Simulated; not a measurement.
**Geometry relaxation of In$_{27}$As$_{26}$S (part 1 of 4)**

In$_{27}$As$_{26}$S (defect cell, 54 atoms in the cell), computed with DFT PBE, scalar-relativistic, plane waves, PAW, spin-polarised.

The structure derives from an entry of the Crystallography Open Database.

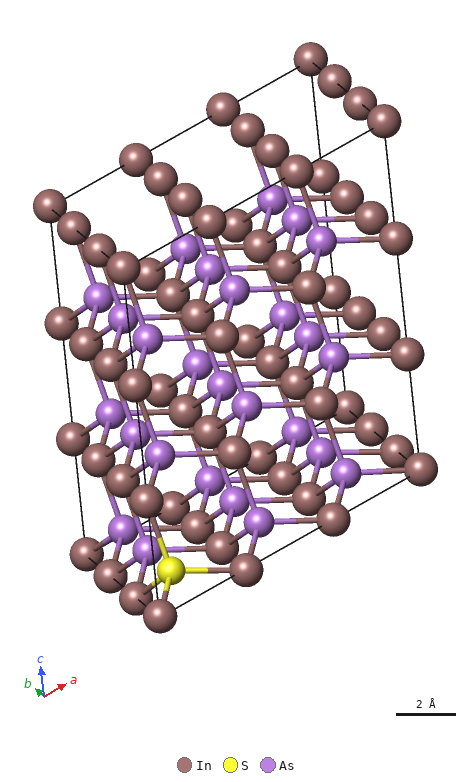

The input geometry (ball-and-stick view of the cell of the calculation, seen slightly off an axis). Near neighbours in the crystal (not all of them lie inside the picture): In has 3 As at 2.56 to 2.67 Å and 1 S at 2.56 to 2.64 Å; In has 4 As at 2.61 Å; S has 4 In at 2.56 to 2.64 Å; As has 4 In at 2.56 to 2.67 Å.

## Results in brief

```csv
quantity,value
outcome,converged
electrons treated,747
free energy,−278304.0406 eV
Fermi energy,7.963 eV
net moment of the cell,0.00 μB
integrated absolute moment,0.00 μB
final volume,1484.40 Å³
largest force (length of the vector) at the end,0.013 eV/Å
hardware,"8 threads of Intel Xeon (Granite Rapids), 32 GiB of memory available, shared host"
wall time,25 s (CPU time 3.1 min)
peak memory,3.7 GiB
```

## Notes

The program warns: some starting moments were not kept. The k-point mesh is coarse for a cell of this size, so the results may not be converged.

## Input file
```yaml
crystal:
  lattice:
    - [0.0, 9.054, 9.054]
    - [9.054, 0.0, 9.054]
    - [9.054, 9.054, 0.0]
  atoms:
    - { symbol: In, position: [0.0031230401, 0.0015943044, 0.0022265244], spin: 0.5 }
    - { symbol: In, position: [-0.0025342933, 0.0012887267, 0.3349307464], spin: 0.5 }
    - { symbol: In, position: [0.0, 0.0, 0.666667] }
    - { symbol: In, position: [0.0025729618, 0.3314112815, -0.005631179], spin: 0.5 }
    - { symbol: In, position: [0.0, 0.333333, 0.333333] }
    - { symbol: In, position: [0.0, 0.333333, 0.666667] }
    - { symbol: In, position: [0.0, 0.666667, 0.0] }
    - { symbol: In, position: [0.0, 0.666667, 0.333333] }
    - { symbol: In, position: [0.0, 0.666667, 0.666667] }
    - { symbol: In, position: [0.332765233, 0.00363454, -0.0047700207], spin: 0.5 }
    - { symbol: In, position: [0.333333, 0.0, 0.333333] }
    - { symbol: In, position: [0.333333, 0.0, 0.666667] }
    - { symbol: In, position: [0.333333, 0.333333, 0.0] }
    - { symbol: In, position: [0.333333, 0.333333, 0.333333] }
    - { symbol: In, position: [0.333333, 0.333333, 0.666667] }
    - { symbol: In, position: [0.333333, 0.666667, 0.0] }
    - { symbol: In, position: [0.333333, 0.666667, 0.333333] }
    - { symbol: In, position: [0.333333, 0.666667, 0.666667] }
    - { symbol: In, position: [0.666667, 0.0, 0.0] }
    - { symbol: In, position: [0.666667, 0.0, 0.333333] }
    - { symbol: In, position: [0.666667, 0.0, 0.666667] }
    - { symbol: In, position: [0.666667, 0.333333, 0.0] }
    - { symbol: In, position: [0.666667, 0.333333, 0.333333] }
    - { symbol: In, position: [0.666667, 0.333333, 0.666667] }
    - { symbol: In, position: [0.666667, 0.666667, 0.0] }
    - { symbol: In, position: [0.666667, 0.666667, 0.333333] }
    - { symbol: In, position: [0.666667, 0.666667, 0.666667] }
    - { symbol: S, position: [0.0805761645, 0.0871090205, 0.0851143032], spin: 0.5 }
    - { symbol: As, position: [0.083333, 0.083333, 0.416667] }
    - { symbol: As, position: [0.083333, 0.083333, 0.75] }
    - { symbol: As, position: [0.083333, 0.416667, 0.083333] }
    - { symbol: As, position: [0.083333, 0.416667, 0.416667] }
    - { symbol: As, position: [0.083333, 0.416667, 0.75] }
    - { symbol: As, position: [0.083333, 0.75, 0.083333] }
    - { symbol: As, position: [0.083333, 0.75, 0.416667] }
    - { symbol: As, position: [0.083333, 0.75, 0.75] }
    - { symbol: As, position: [0.416667, 0.083333, 0.083333] }
    - { symbol: As, position: [0.416667, 0.083333, 0.416667] }
    - { symbol: As, position: [0.416667, 0.083333, 0.75] }
    - { symbol: As, position: [0.416667, 0.416667, 0.083333] }
    - { symbol: As, position: [0.416667, 0.416667, 0.416667] }
    - { symbol: As, position: [0.416667, 0.416667, 0.75] }
    - { symbol: As, position: [0.416667, 0.75, 0.083333] }
    - { symbol: As, position: [0.416667, 0.75, 0.416667] }
    - { symbol: As, position: [0.416667, 0.75, 0.75] }
    - { symbol: As, position: [0.75, 0.083333, 0.083333] }
    - { symbol: As, position: [0.75, 0.083333, 0.416667] }
    - { symbol: As, position: [0.75, 0.083333, 0.75] }
    - { symbol: As, position: [0.75, 0.416667, 0.083333] }
    - { symbol: As, position: [0.75, 0.416667, 0.416667] }
    - { symbol: As, position: [0.75, 0.416667, 0.75] }
    - { symbol: As, position: [0.75, 0.75, 0.083333] }
    - { symbol: As, position: [0.75, 0.75, 0.416667] }
    - { symbol: As, position: [0.75, 0.75, 0.75] }
magnetization:
  spin_polarized: true
basis:
  ecutwfc: 420
  fft_grid_basis: typed
kpoints:
  mp_grid: { grid: [1, 1, 1] }
hamiltonian:
  xc: pbe
  pseudopotentials: { kind: paw }
scf:
  occupations: { method: gaussian, width: 0.05 }
output:
  forces: true
  stress: false
  eigenvalues: false
  bader: false
  write_density: false
  volumetric_format: npy
  populations: true
relax:
  adjacent_minimum: "off"
  max_steps: 25
  f_tol: 0.05
```

Launch command:
```bash
dft run input.yaml --threads 8 --pin off --max-ram 16384MiB --backend cpu --events-out ev --progress --plain --runs-dir out
```

## The program's output
```
settings of this run that can trade accuracy for cost: output.eigenvalues: false. Do not mix this run's numbers with those of runs without the same settings; the input reference describes each key
Engine: dft, x86_64-unknown-linux-gnu
Pseudopotentials: kind: paw
Pseudopotential: In, paw, valence charge 13, recommended cutoff 420 eV (normal), In.paw
Pseudopotential: S, paw, valence charge 6, recommended cutoff 420 eV (normal), S.paw
Pseudopotential: As, paw, valence charge 15, recommended cutoff 420 eV (normal), As.paw
Functional definition: PBE
  parameter kappa = 0.804
  parameter beta = 0.06672455060314922
  exchange = pbe_x(kappa = kappa, mu = beta*pi^2/3)
  correlation = pbe_c(beta = beta)
Crystal: 54 atoms, lattice volume = 1484.402 Å³
Basis set: ecut = 420 eV, 29003 PW (Γ), exchange–correlation on 180×180×180 points (8 copies of the dense FFT grid, shifted against one another)
Bands: 450, of which v1, the nominal top of the filled ones, is band 374 counted from 1 (373 counted from 0)
Symmetry: 1 space group operations
Space group: P1 (ITA 1), of the structure as read, at distance tolerance 1.1e-4 Å
Magnetic group: BNS 1.1 (UNI 1), of the structure as read, at distance tolerance 1.1e-4 Å
k-points: 1
Non-local potential: In, projectors of the file, l = 0: 2, l = 1: 2, l = 2: 2, l = 3: 2
Non-local potential: S, projectors of the file, l = 0: 2, l = 1: 2, l = 2: 2
Non-local potential: As, projectors of the file, l = 0: 2, l = 1: 2, l = 2: 3, l = 3: 1
PAW form: soft (Blöchl's): semilocal exchange-correlation on the pseudo side does not see the compensation charge
PAW one-centre angular grid: In, 590 points (default); XC on 64 Gauss nodes
PAW one-centre angular grid: S, 110 points (default); XC on 64 Gauss nodes
PAW one-centre angular grid: As, 590 points (default); XC on 64 Gauss nodes
Initial density: superposition of atomic densities (chi_scale 0.1, normalization cell, long waves kept (reshape's long-wave potential 0.17 eV rms))
Starting moments: Σ|m| = 2.5 μB on 5 of 54 sites
Initial wavefunctions: pseudopotential atomic-orbital guess
Functional: x = pbe(κ = 0.804, μ = 0.2195149727645171), c = pbe(β = 0.06672455060314922)
SCF iter   1: F=—  HF=-278314.319630 eV  |F-HF|=—  |Δ(HF+E_count)|=         —  Δρ=2.01e-2 (↑2.01e-2 ↓1.91e-2)  dr2=4.08e1  dr2_m=6.16e-1  M=0.216 μB ∫|m|=0.357 μB  β_m=0.30  ethr=3.10e-3  ⟨swp⟩=7.0  Hψ=3735  notcnv=0  defer=2
preconditioner: auto → Kerker (q_TF=auto, 2.433 Å⁻¹)  [metal: Δε(μ)=0.019 eV  Ē_g=13.538 eV  σ=0.050 eV  W_gap=0.22  n_scr=338 (ndim 8)  ℏωp=21.3 eV  f_vac=0.006  D(μ)=21.85/eV (n_scr^D=112)]
spin=Collinear: Kerker preconditioning applied to the charge; magnetization (m = ρ↑ − ρ↓) channel mixes plain (no charge-response kernel on spin).
SCF iter   2: F=—  HF=-278309.609994 eV  |F-HF|=—  |Δ(HF+E_count)|=    4.71e0  Δρ=1.54e-2 (↑1.54e-2 ↓1.47e-2)  dr2=2.49e1  dr2_m=3.08e-1  M=0.303 μB ∫|m|=0.352 μB  β_m=0.30  ethr=3.10e-3  ⟨swp⟩=1.5  Hψ=1040  notcnv=0  defer=136
preconditioner: auto → Resta (q_TF=auto, 2.433 Å⁻¹)  ε∞=3.4  [insulator: Δε(μ)=1.301 eV  Ē_g=13.686 eV  σ=0.050 eV  W_gap=0.60  n_scr=338 (ndim 8)  ℏωp=21.3 eV  f_vac=0.009  D(μ)=39.30/eV (n_scr^D=258)  ε∞_Penn≈3.4]
spin=Collinear: Resta preconditioning applied to the charge; magnetization (m = ρ↑ − ρ↓) channel mixes plain (no charge-response kernel on spin).
SCF iter   3: F=—  HF=-278304.068010 eV  |F-HF|=—  |Δ(HF+E_count)|=    5.54e0  Δρ=5.65e-3 (↑4.78e-3 ↓5.65e-3)  dr2=1.41e0  dr2_m=1.55e-1  M=0.126 μB ∫|m|=0.189 μB  β_m=0.30  ethr=3.10e-3  ⟨swp⟩=4.0  Hψ=1027  notcnv=0  defer=136
SCF iter   4: F=—  HF=-278303.738104 eV  |F-HF|=—  |Δ(HF+E_count)|=   3.30e-1  Δρ=3.35e-3 (↑3.20e-3 ↓3.35e-3)  dr2=3.47e-1  dr2_m=7.80e-2  M=0.098 μB ∫|m|=0.151 μB  β_m=0.30  ethr=1.88e-4  ⟨swp⟩=2.0  Hψ=1800  notcnv=0  defer=136
SCF iter   5: F=—  HF=-278303.857370 eV  |F-HF|=—  |Δ(HF+E_count)|=   1.19e-1  Δρ=2.37e-3 (↑2.37e-3 ↓2.04e-3)  dr2=1.01e-1  dr2_m=3.93e-2  M=0.081 μB ∫|m|=0.123 μB  β_m=0.30  ethr=4.65e-5  ⟨swp⟩=2.0  Hψ=1268  notcnv=0  defer=136
SCF iter   6: F=—  HF=-278303.927825 eV  |F-HF|=—  |Δ(HF+E_count)|=   7.05e-2  Δρ=1.38e-3 (↑1.38e-3 ↓1.21e-3)  dr2=1.17e-2  dr2_m=1.98e-2  M=0.069 μB ∫|m|=0.102 μB  β_m=0.30  ethr=1.35e-5  ⟨swp⟩=2.0  Hψ=1528  notcnv=0  defer=136
SCF iter   7: F=—  HF=-278303.941835 eV  |F-HF|=—  |Δ(HF+E_count)|=   1.40e-2  Δρ=8.96e-4 (↑8.96e-4 ↓8.87e-4)  dr2=2.52e-3  dr2_m=1.00e-2  M=0.059 μB ∫|m|=0.085 μB  β_m=0.30  ethr=1.57e-6  ⟨swp⟩=2.0  Hψ=1648  notcnv=0  defer=136
Mixer restart at iter 7: flushing history
spin-set hold released at iteration 7 (site moments contracting): the magnetisation degrees of freedom join the quasi-Newton model from the next iteration; the mixer history was flushed
SCF iter   8: F=—  HF=-278303.944348 eV  |F-HF|=—  |Δ(HF+E_count)|=   2.51e-3  Δρ=6.43e-4 (↑6.29e-4 ↓6.43e-4)  dr2=1.40e-3  dr2_m=5.06e-3  M=0.051 μB ∫|m|=0.071 μB  β_m=0.65  ethr=3.38e-7  ⟨swp⟩=2.5  Hψ=1061  notcnv=0  defer=136
SCF iter   9: F=—  HF=-278303.948568 eV  |F-HF|=—  |Δ(HF+E_count)|=   4.22e-3  Δρ=4.62e-5 (↑4.62e-5 ↓3.85e-5)  dr2=1.21e-4  dr2_m=1.02e-5  M=0.025 μB ∫|m|=0.031 μB  β_m=0.66  ethr=1.88e-7  ⟨swp⟩=2.0  Hψ=1252  notcnv=0  defer=136
SCF iter  10: F=—  HF=-278303.948769 eV  |F-HF|=—  |Δ(HF+E_count)|=   2.01e-4  Δρ=2.47e-5 (↑2.34e-5 ↓2.47e-5)  dr2=3.86e-5  dr2_m=2.69e-6  M=0.019 μB ∫|m|=0.023 μB  β_m=0.83  ethr=1.61e-8  ⟨swp⟩=2.0  Hψ=1512  notcnv=0  defer=136
SCF iter  11: F=—  HF=-278303.948879 eV  |F-HF|=—  |Δ(HF+E_count)|=   1.10e-4  Δρ=1.01e-5 (↑9.51e-6 ↓1.01e-5)  dr2=9.51e-6  dr2_m=2.94e-7  M=0.012 μB ∫|m|=0.013 μB  β_m=0.80  ethr=5.17e-9  ⟨swp⟩=3.0  Hψ=2398  notcnv=0
SCF iter  12: F=-278303.948894 eV  HF=-278303.948893 eV  |F-HF|=2.42e-7  |Δ(HF+E_count)|=   1.39e-5  Δρ=3.24e-6 (↑2.72e-6 ↓3.24e-6)  dr2=2.63e-7  dr2_m=9.61e-8  M=0.007 μB ∫|m|=0.008 μB  ethr=1.27e-9  ⟨swp⟩=1.0  Hψ=2304  notcnv=0
WARN: the starting moments were not kept: the SCF closed with an absolute magnetisation of 7.7e-3 μB, where they sum to 2.5 μB in size (5 sites). That is at most 0.1 of that sum. Measured as dr2_m measures the in/out step, that magnetisation stands 3.1e-7 eV from none, at or under the dr2_threshold of 6.3e-5 eV: it is no larger than a step whose dr2_m would equal this threshold. The system may hold no moment; this SCF shows only that its start led to no more than that. To try another start: raise the starting moments (crystal.atoms[].spin, magnetization.per_species, magnetization.initial_magnetization, or on a non-collinear deck that types none of these the spinor_matrix: blocks that start its atoms; where the total moment is fixed, keep their sum and leave initial_magnetization as it is; typed ones take the place of any that the run laid by itself, positive ones on a crystal's lanthanoids without a Hubbard term where scf.initial_density.shell_occupations: [] is typed) or, if the notice of its spin-set hold's release reads "site moments contracting" or "site moments show no strong build", lengthen the hold (scf.mixing.spin_hold: { on: { confirm: 4 } }). Each may lead to a state that holds a moment. A second SCF, from the converged charge density, with the starting moments and any scf.initial_density.shell_occupations laid on it anew, would have followed, and was not run: the deck does not ask for one (magnetization.retry_lost_moments is false, the default). To let it run, set magnetization.retry_lost_moments: true and run the deck again, where that key's refused combinations let it; where memory then withholds it, that run's warning says so.
SCF 1 converged in 12 iterations: F = -278303.948894 eV  dr2 = 2.63e-7
  greatest PAW one-centre occupation: 0.999 electrons in one spin orbital (limit 2), on the As atom at site 38 (counted from 0), in its partial waves of l = 2
relax step   1: F+E_penalty+E_count = -278303.94889360 eV  Δ(F+E_penalty+E_count) = +0.000e0 eV  max|allowed force component| = 7.845e-1 eV/Å  Δτ_max = 0.0000 Å  (12 SCF iters, dr2 threshold 6.25e-5 eV, accepted)
Initial density: handed on by an earlier stage of this run
Starting moments: Σ|m| = 2.5 μB on 5 of 54 sites; this step starts from the density that it was given
Initial wavefunctions: those handed on with the density
iter 1 solved again at ethr=1.23e-5 eV; its pass at ethr=3.10e-3 eV (dr2=9.16e-2 eV) is discarded
SCF iter   1: F=—  HF=-278304.008301 eV  |F-HF|=—  |Δ(HF+E_count)|=         —  Δρ=1.85e-3 (↑8.61e-4 ↓1.85e-3)  dr2=9.19e-2  dr2_m=1.35e-2  M=0.008 μB ∫|m|=0.052 μB  β_m=0.30  ethr=1.23e-5  ⟨swp⟩=2.0  Hψ=2944  notcnv=0  defer=136
preconditioner: auto → Resta (q_TF=auto, 2.433 Å⁻¹)  ε∞=3.3  [insulator: Δε(μ)=0.813 eV  Ē_g=13.923 eV  σ=0.050 eV  W_gap=0.82  n_scr=338 (ndim 8)  ℏωp=21.3 eV  f_vac=0.112  D(μ)=42.36/eV (n_scr^D=282)  ε∞_Penn≈3.3]
spin=Collinear: Resta preconditioning applied to the charge; magnetization (m = ρ↑ − ρ↓) channel mixes plain (no charge-response kernel on spin).
SCF iter   2: F=—  HF=-278303.997221 eV  |F-HF|=—  |Δ(HF+E_count)|=   1.11e-2  Δρ=1.28e-3 (↑6.44e-4 ↓1.28e-3)  dr2=2.95e-2  dr2_m=6.89e-3  M=0.007 μB ∫|m|=0.043 μB  β_m=0.53  ethr=1.23e-5  ⟨swp⟩=2.0  Hψ=1063  notcnv=0  defer=136
SCF iter   3: F=—  HF=-278303.994414 eV  |F-HF|=—  |Δ(HF+E_count)|=   2.81e-3  Δρ=3.04e-4 (↑2.21e-4 ↓3.04e-4)  dr2=2.45e-3  dr2_m=4.62e-4  M=0.005 μB ∫|m|=0.018 μB  β_m=0.65  ethr=3.95e-6  ⟨swp⟩=2.0  Hψ=1252  notcnv=0  defer=136
SCF iter   4: F=—  HF=-278303.994463 eV  |F-HF|=—  |Δ(HF+E_count)|=   4.86e-5  Δρ=4.10e-5 (↑4.10e-5 ↓4.01e-5)  dr2=1.68e-4  dr2_m=1.37e-6  M=0.004 μB ∫|m|=0.006 μB  β_m=0.69  ethr=3.28e-7  ⟨swp⟩=2.0  Hψ=1446  notcnv=0  defer=136
SCF iter   5: F=-278303.994522 eV  HF=-278303.994507 eV  |F-HF|=1.56e-5  |Δ(HF+E_count)|=   4.36e-5  Δρ=2.15e-5 (↑1.86e-5 ↓2.15e-5)  dr2=2.65e-5  dr2_m=1.16e-6  M=0.003 μB ∫|m|=0.003 μB  ethr=5.15e-9  ⟨swp⟩=2.0  Hψ=2907  notcnv=0
the starting moments were not kept: the SCF closed with an absolute magnetisation of 3.4e-3 μB, where they sum to 2.5 μB in size (5 sites). That is at most 0.1 of that sum. Measured as dr2_m measures the in/out step, that magnetisation stands 5.9e-8 eV from none, at or under the dr2_threshold of 3.8e-5 eV: it is no larger than a step whose dr2_m would equal this threshold.
SCF 2 converged in 5 iterations: F = -278303.994522 eV  dr2 = 2.65e-5
  greatest PAW one-centre occupation: 0.999 electrons in one spin orbital (limit 2), on the As atom at site 42 (counted from 0), in its partial waves of l = 2
relax step   2: F+E_penalty+E_count = -278303.99452226 eV  Δ(F+E_penalty+E_count) = -4.563e-2 eV  max|allowed force component| = 4.443e-1 eV/Å  Δτ_max = 0.1021 Å  (5 SCF iters, dr2 threshold 3.85e-5 eV, accepted)
```
